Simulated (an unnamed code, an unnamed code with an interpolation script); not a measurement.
# Settings in Wannier-interpolated G0W0: ZnGeP2 (I-42d)

Aim: vary the Wannier model and the GW settings for ZnGeP2 (I-42d) and see what the interpolated bands lose.

Calculated with the unnamed code; maximally localised Wannier functions, LDA, plane waves, PAW; PAW set soft_1.

The database entry behind the starting cell differs from later determinations by our own check (c about 0.5 % long), so it need not match the best structure at ambient conditions.

### 1. The starting structure

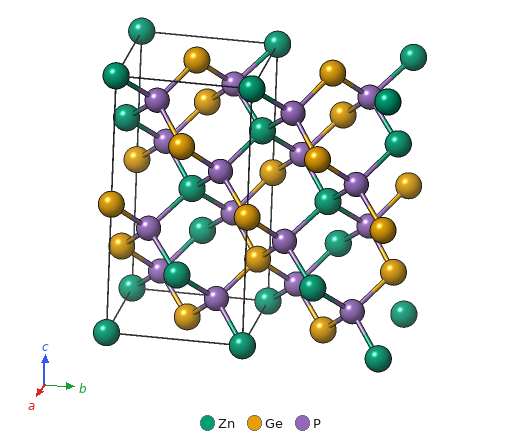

The starting structure, seen slightly off an axis (zinc teal, germanium orange, phosphorus purple). 1×2×1 cells are drawn. This picture shows the conventional cell, with its axes. Bonds to atoms that aren't drawn are left out. Some periodic images of atoms are drawn too.

The cell and positions come from the Crystallography Open Database and are kept as given unless a step says otherwise.

### 2. Wannier model on 8×8×8

Localised functions give a small Hamiltonian that interpolates between mesh points at no cost.

File input.yaml:

```yaml
crystal:
  lattice:
    - [-2.73, 2.73, 5.38]
    - [2.73, -2.73, 5.38]
    - [2.73, 2.73, -5.38]
  atoms:
    - { symbol: Zn, position: [0.0, 0.0, 0.0] }
    - { symbol: Zn, position: [0.75, 0.25, 0.5] }
    - { symbol: Ge, position: [0.5, 0.5, 0.0] }
    - { symbol: Ge, position: [0.25, 0.75, 0.5] }
    - { symbol: P, position: [0.375, 0.389, 0.514] }
    - { symbol: P, position: [0.611, 0.125, 0.986] }
    - { symbol: P, position: [0.875, 0.861, 0.486] }
    - { symbol: P, position: [0.139, 0.625, 0.014] }
kpoints:
  mp_grid: { grid: [4, 4, 4] }
hamiltonian:
  xc: lda
  pseudopotentials: { kind: paw, paw: { folder: soft_1 }, xc_functional: pbe }
scf:
  occupations: { method: fixed }
  n_extra_bands: 85
output:
  wannier:
    kmesh: [8, 8, 8]
    projections:
      - { species: Ge, l: s, shell: 4 }
      - { species: Ge, l: p, shell: 4 }
      - { species: P, l: p, shell: 3 }
      - { species: Zn, l: s, shell: 4 }
      - { species: Zn, l: d, shell: 3 }
    minimise: true
    write_hr: true
    seedname: w
    conv_tol: 1.0e-06
    max_iter: 20000
    stability_check: false
    disentanglement:
      window: [-2.69, 15.8]
      frozen_window: [-2.69, 11.17]
      conv_tol: 1.0e-08
```

Command:

```
$ dft run input.yaml --threads 3 --pin off --max-ram 92160MiB --backend cuda --events-out ev --progress --plain --runs-dir out --devices 1 --max-vram 13GiB
```

Numbers of over 12 decimals in the logs are rounded to 6 here.

What it wrote:

```text
scf.n_extra_bands = 85 over 36 filled bands (N_el = 72.0): the run solves 121 bands
GPUs: using 1 of 1 available (devices: 1).
Engine: dft, x86_64-unknown-linux-gnu
Pseudopotentials: kind: paw
Pseudopotential: Zn, paw, valence charge 12, recommended cutoff 420 eV (normal), soft_1/Zn.paw
Pseudopotential: Ge, paw, valence charge 14, recommended cutoff 420 eV (normal), soft_1/Ge.paw
Pseudopotential: P, paw, valence charge 5, recommended cutoff 420 eV (normal), soft_1/P.paw
Functional definition: SPW92
  exchange = slater_x
  correlation = pw_c
device memory: the entry about to start is reckoned to put 4.7 GiB on a device that reports 37.8 GiB free (of which the cap on the GPU budget leaves the run 13.0 GiB)
GPU FFT provider: cuFFT
GPU libraries: cuBLAS 13.8.2, cuFFT 12.4.0, cuSOLVER 12.3.4
Crystal: 8 atoms, lattice volume = 160.386 Å³
Basis set: ecut = 420 eV, 3081 PW (Γ)
Bands: 121, of which v1, the nominal top of the filled ones, is band 36 counted from 1 (35 counted from 0)
Symmetry: 8 space group operations
Space group: I-42d (ITA 122), of the structure as read, at distance tolerance 5.4e-5 Å
k-points: 13 of 64 (time reversal used)
Non-local potential: Zn, projectors of the file, l = 0: 2, l = 1: 2, l = 2: 3, l = 3: 1
Non-local potential: Ge, projectors of the file, l = 0: 2, l = 1: 2, l = 2: 3, l = 3: 1
Non-local potential: P, projectors of the file, l = 0: 2, l = 1: 2, l = 2: 1
PAW form: soft (Blöchl's): semilocal exchange-correlation on the pseudo side does not see the compensation charge
PAW frozen core: Zn, regenerated for the run's functional, and the local potential with it (the file was generated under x = pbe(κ = 0.804, μ = 0.219515), c = pbe(β = 0.066725))
PAW frozen core: Ge, regenerated for the run's functional, and the local potential with it (the file was generated under x = pbe(κ = 0.804, μ = 0.219515), c = pbe(β = 0.066725))
PAW frozen core: P, regenerated for the run's functional, and the local potential with it (the file was generated under x = pbe(κ = 0.804, μ = 0.219515), c = pbe(β = 0.066725))
PAW one-centre angular grid: Zn, 590 points (default); XC on 64 Gauss nodes
PAW one-centre angular grid: Ge, 590 points (default); XC on 64 Gauss nodes
PAW one-centre angular grid: P, 110 points (default); XC on 64 Gauss nodes
Initial density: superposition of atomic densities (chi_scale 0.1, normalization cell, long waves kept (reshape's long-wave potential 0.03 eV rms))
Initial wavefunctions: pseudopotential atomic-orbital guess
GPU buffer pool allocated for 91125 grid points (all kernels)
GPU transforms: local potential and band sums: pruned to the plane-wave sphere, on 45×45×45
Functional: x = slater, c = lda
[...]
SCF iter   9: F=-17829.358299 eV  HF=-17829.358299 eV  |F-HF|=3.84e-9  |Δ(HF+E_count)|=   5.05e-8  Δρ=1.97e-6  dr2=4.81e-9  ethr=1.39e-10  ⟨swp⟩=13.9  Hψ=13685  notcnv=0
SCF 1 converged in 9 iterations: F = -17829.358299 eV  dr2 = 4.81e-9
[...]
device memory: the entry about to start is reckoned to put 5.8 GiB (of the 5.9 GiB reckoned in all, the device holds 0.1 GiB already) on a device that reports 43.2 GiB free (of which the cap on the GPU budget leaves the run 12.9 GiB)
NSCF: frozen V_eff on 13 k-points
[...]
device memory: the entry about to start is reckoned to put 4.4 GiB on a device that reports 44.4 GiB free (of which the cap on the GPU budget leaves the run 13.0 GiB)
NSCF: frozen V_eff on 62 k-points
the Wannier pass solved 62 of the 512 points of its mesh, and has the states at the others by symmetry: states obtained by the crystal's operations at points that were solved too leave a residual of 5.41e-13 eV (read by the count's bands and the next), within 8.33e-6 eV
SCF converged after 9 iterations
Free energy (F): -17829.358299 eV
Harris-Foulkes:  -17829.358299 eV  (|F-HF|=3.84e-9)
Internal energy: -17829.358299 eV  (E = F + TS)
E sigma→0 (E₀):  -17829.358299 eV
Fermi energy:    6.963715 eV
--- Per-component energies (eV) ---
  E_band       = -306.925638
  E_kinetic    = 757.053403
  E_local      = -9300.901230  (includes V_loc(G=0)·N_el)
  E_nonlocal   = 2218.951479
  E_hartree    = 3983.334227
  E_xc         = -587.027249
  E_vxc        = -479.633391  (∫ρ·V_xc dr)
  E_paw        = -9636.575260  (= ΣΔE_a)
  E_vpaw       = -1469.067669  (= ΣTr[D̂ρ^β])
  E_aug_tail   = -0.000492  (compensation charges beyond the density's cutoff)
  E_ewald      = -5271.593523
  E_core_change = 7.400346  (= ΣΔE_core)
  E_smearing   = -0.000000  (= −TS)
  E_closure    = -0.000000  (closes the sum)
  Σ components = -17829.358299   (vs F -17829.358299, Δ=0.00e0)
--- Band table (eV; the first three rows and the last of 13) ---
  k-point 0: bands = [... 32 lower, 4.5622, 6.9073, 6.9073, 6.9637, 8.2605, 8.3361, 8.6635, 10.1008, ... 81 higher]
  k-point 1: bands = [... 32 lower, 4.9224, 5.3273, 5.7310, 6.6842, 8.8707, 9.0844, 9.8418, 10.6647, ... 81 higher]
  k-point 2: bands = [... 32 lower, 5.8608, 5.8608, 6.2893, 6.2893, 8.2040, 8.2040, 9.9684, 9.9684, ... 81 higher]
  k-point 12: bands = [... 32 lower, 5.0716, 5.0716, 5.7517, 5.7517, 8.3070, 8.3070, 8.4517, 8.4517, ... 81 higher]
Wannier search: line search 1 of at most 20000: gauge-dependent spread (as the search counts it) 22.3850341 Å², largest recent change 2.2e0 Å² against conv_tol 1.0e-6 Å², 0 stops escaped
Wannier search: line search 100 of at most 20000: gauge-dependent spread (as the search counts it) 17.7077413 Å², largest recent change 1.9e-3 Å² against conv_tol 1.0e-6 Å², 0 stops escaped
Wannier search: line search 200 of at most 20000: gauge-dependent spread (as the search counts it) 17.6359504 Å², largest recent change 2.2e-4 Å² against conv_tol 1.0e-6 Å², 0 stops escaped
Wannier search: line search 300 of at most 20000: gauge-dependent spread (as the search counts it) 17.6280049 Å², largest recent change 2.3e-5 Å² against conv_tol 1.0e-6 Å², 0 stops escaped
Wannier search: line search 400 of at most 20000: gauge-dependent spread (as the search counts it) 17.6272569 Å², largest recent change 2.3e-6 Å² against conv_tol 1.0e-6 Å², 0 stops escaped
```

Elapsed: 36 s, on 1 × NVIDIA H100 80GB HBM3 (shared by 6 runs) with 3 threads of AMD EPYC 7R13 (Zen 3), shared host; peak memory 2.3 GiB; 52 s of CPU time.

In the SCF lines HF is the Harris–Foulkes energy and dr2 the Hartree energy of the density residual, in eV; the loop may stop once dr2 is under the threshold and the program's other checks hold. Hψ counts applications of the Hamiltonian.

This step gave:

```
gauge-invariant spread     : 88.27 Å²
diagonal spread            : 0.3716 Å²
off-diagonal spread        : 17.26 Å²
total spread               : 105.9 Å²
least projectability       : 0.1249
localisation steps         : 436
disentanglement steps      : 170
r.m.s. interpolation error : 0.002802 eV
r.m.s. error near the gap  : 0.004544 eV
```

Near the gap the model misses directly solved bands by 4.5 meV r.m.s. and by 60 meV at most in the window tested. This tests the starting bands, not the corrections carried with them.

### 3. Wannier model on 4×4×4

input.yaml, as its differences from that of step 2:

```diff
@@ -24,3 +24,3 @@
   wannier:
-    kmesh: [8, 8, 8]
+    kmesh: [4, 4, 4]
     projections:
```

What it wrote:

```text
[...]
GPUs: using 1 of 1 available (devices: 1).
[...]
GPU FFT provider: cuFFT
GPU libraries: cuBLAS 13.8.2, cuFFT 12.4.0, cuSOLVER 12.3.4
Crystal: 8 atoms, lattice volume = 160.386 Å³
Basis set: ecut = 420 eV, 3081 PW (Γ)
Bands: 121, of which v1, the nominal top of the filled ones, is band 36 counted from 1 (35 counted from 0)
Symmetry: 8 space group operations
[...]
k-points: 13 of 64 (time reversal used)
[...]
GPU buffer pool allocated for 91125 grid points (all kernels)
[...]
SCF iter   1: F=—  HF=-17830.149950 eV  |F-HF|=—  |Δ(HF+E_count)|=         —  Δρ=3.96e-2  dr2=2.67e0  ethr=3.10e-3  ⟨swp⟩=4.8  Hψ=5756  notcnv=0  defer=1069
[...]
SCF iter   9: F=-17829.358299 eV  HF=-17829.358299 eV  |F-HF|=3.84e-9  |Δ(HF+E_count)|=   5.05e-8  Δρ=1.97e-6  dr2=4.81e-9  ethr=1.39e-10  ⟨swp⟩=13.9  Hψ=13685  notcnv=0
SCF 1 converged in 9 iterations: F = -17829.358299 eV  dr2 = 4.81e-9
[...]
NSCF: frozen V_eff on 13 k-points
[...]
SCF converged after 9 iterations
Free energy (F): -17829.358299 eV
[...]
Internal energy: -17829.358299 eV  (E = F + TS)
E sigma→0 (E₀):  -17829.358299 eV
Fermi energy:    6.963715 eV
[...]
--- Band table (eV; the first three rows and the last of 13) ---
  k-point 0: bands = [... 32 lower, 4.5622, 6.9073, 6.9073, 6.9637, 8.2605, 8.3361, 8.6635, 10.1008, ... 81 higher]
  k-point 1: bands = [... 32 lower, 4.9224, 5.3273, 5.7310, 6.6842, 8.8707, 9.0844, 9.8418, 10.6647, ... 81 higher]
  k-point 2: bands = [... 32 lower, 5.8608, 5.8608, 6.2893, 6.2893, 8.2040, 8.2040, 9.9684, 9.9684, ... 81 higher]
  k-point 12: bands = [... 32 lower, 5.0716, 5.0716, 5.7517, 5.7517, 8.3070, 8.3070, 8.4517, 8.4517, ... 81 higher]
[...]
WARN: <dir> 100 periodic images of 100 elements of H(R) lie 4.88e-4 to 1.95e-3 Å beyond their element's nearest image, near the 9.77e-4 Å window within which an element is shared among its images; whether they share it moves the interpolated H(k) by 2.6e-2 eV (Frobenius norm, root mean square over the Brillouin zone); at the model's own mesh points H(k) does not change
```

Run time: 32 s. Hardware: 1 × NVIDIA H100 80GB HBM3 (shared by 6 runs) with 3 threads; peak memory 1.1 GiB.

This step gave:

```
gauge-invariant spread     : 71.29 Å²
diagonal spread            : 0.1702 Å²
off-diagonal spread        : 14.53 Å²
total spread               : 85.99 Å²
least projectability       : 0.1249
localisation steps         : 1670
disentanglement steps      : 54
r.m.s. interpolation error : 0.01995 eV
r.m.s. error near the gap  : 0.03128 eV
```

Near the gap the model misses directly solved bands by 31.3 meV r.m.s. and by 235 meV at most in the window tested. This tests the starting bands, not the corrections carried with them.

Frozen up to 4.21 eV; above it the model need not follow the bands. Electronic bands along the path, in eV, zero at the valence-band top; v1 is the highest filled band, c1 the lowest empty one:

```
     point     v4     v3     v2     v1    c1    c2    c3    c4
         Γ  -2.40  -0.06  -0.06   0.00  1.30  1.37  1.70  3.14
         X  -1.10  -1.10  -0.67  -0.67  1.24  1.24  3.00  3.00
         P  -1.09  -1.09  -1.02  -1.02  1.95  1.95  2.73  2.73
         N  -2.34  -1.80  -1.55  -0.88  2.35  2.50  2.82  3.89
         Γ  -2.40  -0.06  -0.06   0.00  1.30  1.37  1.70  3.14
         M  -1.89  -1.89  -1.21  -1.21  1.34  1.34  1.49  1.49
         S  -2.29  -2.03  -1.13  -0.77  1.46  2.46  2.68  2.94
jump to S0  -2.29  -2.03  -1.13  -0.77  1.46  2.46  2.68  2.94
         Γ  -2.40  -0.06  -0.06   0.00  1.30  1.37  1.70  3.14
 jump to X  -1.10  -1.10  -0.67  -0.67  1.24  1.24  3.00  3.00
         R  -1.19  -1.19  -1.05  -1.05  1.60  1.60  3.43  3.43
 jump to G  -1.19  -1.19  -1.05  -1.05  1.60  1.60  3.43  3.43
         M  -1.89  -1.89  -1.21  -1.21  1.34  1.34  1.49  1.49
```

The same for Kohn-Sham, solved directly:

```
point     v4     v3     v2     v1    c1    c2    c3    c4
    Γ  -2.40  -0.06  -0.06   0.00  1.30  1.37  1.70  3.14
    X  -1.10  -1.10  -0.67  -0.67  1.24  1.24  3.00  3.00
    P  -1.09  -1.09  -1.02  -1.02  1.95  1.95  2.73  2.73
    N  -2.34  -1.80  -1.55  -0.88  2.35  2.50  2.82  3.89
    Γ  -2.40  -0.06  -0.06   0.00  1.30  1.37  1.70  3.14
    M  -1.89  -1.89  -1.21  -1.21  1.34  1.34  1.49  1.49
    S  -2.26  -2.04  -1.12  -0.73  1.42  2.50  2.61  3.02
   S0  -2.26  -2.04  -1.12  -0.73  1.42  2.50  2.61  3.02
    Γ  -2.40  -0.06  -0.06   0.00  1.30  1.37  1.70  3.14
    X  -1.10  -1.10  -0.67  -0.67  1.24  1.24  3.00  3.00
    R  -1.21  -1.21  -1.02  -1.02  1.62  1.62  3.47  3.47
    G  -1.21  -1.21  -1.02  -1.02  1.62  1.62  3.47  3.47
    M  -1.89  -1.89  -1.21  -1.21  1.34  1.34  1.49  1.49
```

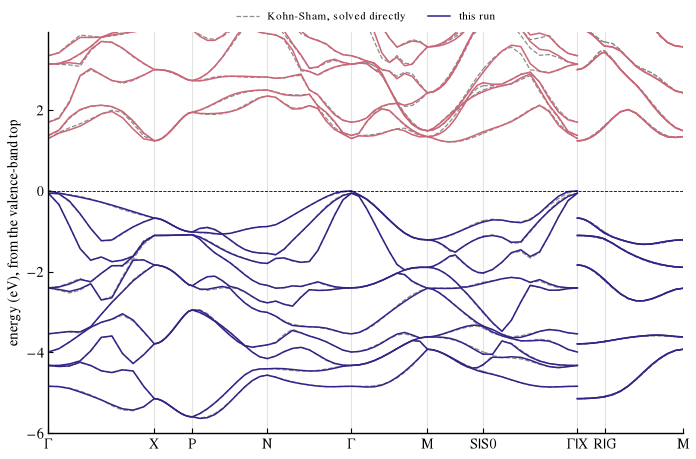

Electronic bands along the path; lines of filled and empty bands in two colours; dashed: Kohn-Sham, solved directly.

### 4. A faulty Wannier input

input.yaml, as its differences from that of step 3:

```diff
@@ -38,4 +38,4 @@
     disentanglement:
-      window: [-2.69, 15.8]
-      frozen_window: [-2.69, 11.17]
+      window: [-2.69, 8.17]
+      frozen_window: [-2.69, 7.97]
       conv_tol: 1.0e-08
```

What it wrote:

```text
scf.n_extra_bands = 85 over 36 filled bands (N_el = 72.0): the run solves 121 bands
GPUs: using 1 of 1 available (devices: 1).
Engine: dft, x86_64-unknown-linux-gnu
Pseudopotentials: kind: paw
Pseudopotential: Zn, paw, valence charge 12, recommended cutoff 420 eV (normal), soft_1/Zn.paw
Pseudopotential: Ge, paw, valence charge 14, recommended cutoff 420 eV (normal), soft_1/Ge.paw
Pseudopotential: P, paw, valence charge 5, recommended cutoff 420 eV (normal), soft_1/P.paw
Functional definition: SPW92
  exchange = slater_x
  correlation = pw_c
device memory: the entry about to start is reckoned to put 4.7 GiB on a device that reports 32.3 GiB free (of which the cap on the GPU budget leaves the run 13.0 GiB)
GPU FFT provider: cuFFT
GPU libraries: cuBLAS 13.8.2, cuFFT 12.4.0, cuSOLVER 12.3.4
Crystal: 8 atoms, lattice volume = 160.386 Å³
Basis set: ecut = 420 eV, 3081 PW (Γ)
Bands: 121, of which v1, the nominal top of the filled ones, is band 36 counted from 1 (35 counted from 0)
Symmetry: 8 space group operations
Space group: I-42d (ITA 122), of the structure as read, at distance tolerance 5.4e-5 Å
k-points: 13 of 64 (time reversal used)
Non-local potential: Zn, projectors of the file, l = 0: 2, l = 1: 2, l = 2: 3, l = 3: 1
Non-local potential: Ge, projectors of the file, l = 0: 2, l = 1: 2, l = 2: 3, l = 3: 1
Non-local potential: P, projectors of the file, l = 0: 2, l = 1: 2, l = 2: 1
PAW form: soft (Blöchl's): semilocal exchange-correlation on the pseudo side does not see the compensation charge
[...]
NSCF: frozen V_eff on 13 k-points
[...]
device memory: the entry about to start is reckoned to put 4.0 GiB on a device that reports 30.1 GiB free (of which the cap on the GPU budget leaves the run 13.0 GiB)
NSCF: frozen V_eff on 16 k-points
the Wannier pass solved 16 of the 64 points of its mesh, and has the states at the others by symmetry: states obtained by the crystal's operations at points that were solved too leave a residual of 5.46e-13 eV (read by the count's bands and the next), within 8.33e-6 eV
SCF converged after 9 iterations
Free energy (F): -17829.358299 eV
Harris-Foulkes:  -17829.358299 eV  (|F-HF|=3.84e-9)
Internal energy: -17829.358299 eV  (E = F + TS)
E sigma→0 (E₀):  -17829.358299 eV
Fermi energy:    6.963715 eV
--- Per-component energies (eV) ---
  E_band       = -306.925638
  E_kinetic    = 757.053403
  E_local      = -9300.901230  (includes V_loc(G=0)·N_el)
  E_nonlocal   = 2218.951479
  E_hartree    = 3983.334227
  E_xc         = -587.027249
  E_vxc        = -479.633391  (∫ρ·V_xc dr)
  E_paw        = -9636.575260  (= ΣΔE_a)
  E_vpaw       = -1469.067669  (= ΣTr[D̂ρ^β])
  E_aug_tail   = -0.000492  (compensation charges beyond the density's cutoff)
  E_ewald      = -5271.593523
  E_core_change = 7.400346  (= ΣΔE_core)
  E_smearing   = -0.000000  (= −TS)
  E_closure    = -0.000000  (closes the sum)
  Σ components = -17829.358299   (vs F -17829.358299, Δ=0.00e0)
--- Band table (eV; the first three rows and the last of 13) ---
  k-point 0: bands = [... 32 lower, 4.5622, 6.9073, 6.9073, 6.9637, 8.2605, 8.3361, 8.6635, 10.1008, ... 81 higher]
  k-point 1: bands = [... 32 lower, 4.9224, 5.3273, 5.7310, 6.6842, 8.8707, 9.0844, 9.8418, 10.6647, ... 81 higher]
  k-point 2: bands = [... 32 lower, 5.8608, 5.8608, 6.2893, 6.2893, 8.2040, 8.2040, 9.9684, 9.9684, ... 81 higher]
  k-point 12: bands = [... 32 lower, 5.0716, 5.0716, 5.7517, 5.7517, 8.3070, 8.3070, 8.4517, 8.4517, ... 81 higher]
```

The job ended after 13 s (1 × NVIDIA H100 80GB HBM3 (shared by 6 runs) with 3 threads; peak memory 1.1 GiB).

The self-consistent loop converged; the step after it was not made. The program's words: output.wannier: at mesh point 0 (counted from 0) output.wannier.disentanglement.window holds 22 states for 32 functions, beside 0 of inner shells that are left out. Raise the window's top, and output.wannier.disentanglement.top_band where it is typed. No Wannier file is written

The fault put into this input: an outer window with too few states.

### 5. G0W0: 4×4×4 mesh, 669 empty bands, screening to 150 eV, PAW set soft_1 files

Now the one-shot GW correction: screening in the RPA, then the self-energy of the levels asked for.

This step: G0W0 on LDA, plane waves, PAW; PAW set soft_1.

input.yaml, the sections that differ from step 4:

```yaml
scf:
  occupations: { method: fixed }
gw:
  n_empty_bands: 669
  ecut_chi: 150.0
  qp_bands: [v22, c8]
  screening: { model: contour_deformation }
# crystal, kpoints, hamiltonian: as in step 4
# output: removed
```

What it wrote:

```text
GPUs: using 1 of 1 available (devices: 1).
[...]
GPU FFT provider: cuFFT
GPU libraries: cuBLAS 13.8.2, cuFFT 12.4.0, cuSOLVER 12.3.4
Crystal: 8 atoms, lattice volume = 160.386 Å³
Basis set: ecut = 420 eV, 3081 PW (Γ)
Bands: 44, of which v1, the nominal top of the filled ones, is band 36 counted from 1 (35 counted from 0)
Symmetry: 8 space group operations
[...]
k-points: 13 of 64 (time reversal used)
[...]
0    22      0.2130   -49.4666     9.7593   -38.5246  0.6697    -1.0291    -0.9698  root
[...]
12    41      9.3915    -7.6077    -4.1533   -12.0991  0.7750     9.7315     9.7296  root
    12    42      9.3915    -7.6077    -4.1533   -12.0991  0.7750     9.7315     9.7296  root
    12    43     10.5301    -8.1216    -4.5921   -13.0559  0.7571    10.8749    10.8722  root
    12    44     10.5301    -8.1216    -4.5921   -13.0559  0.7571    10.8749    10.8722  root
[key lines of the parts left out:]
SCF converged after 9 iterations
Free energy (F): -17829.358299 eV
Fermi energy:    6.963724 eV
```

It took 2.7 min on 1 × NVIDIA H100 80GB HBM3 (shared by 6 runs) with 3 threads; peak memory 2.3 GiB.

The G0W0 gap on the mesh is 1.964 eV.

(Part 1 of 2 ends here.)

[Paths, hosts, dates, memory and timing lines, banners, echoed tables and standing remarks are left out of the program output.]

[Logs are printed without paths, hosts, clocks, repeated set-up lines and the standing remarks that a program may print on its own settings, such as how far it seeks lower states.]

[Runs of the session that timed out or met a known fault of the program may be left out.]

[Hosts, paths, dates, database ids (printed as entryN), source tags and the programs' standing remarks are cut or masked in the printed files.]
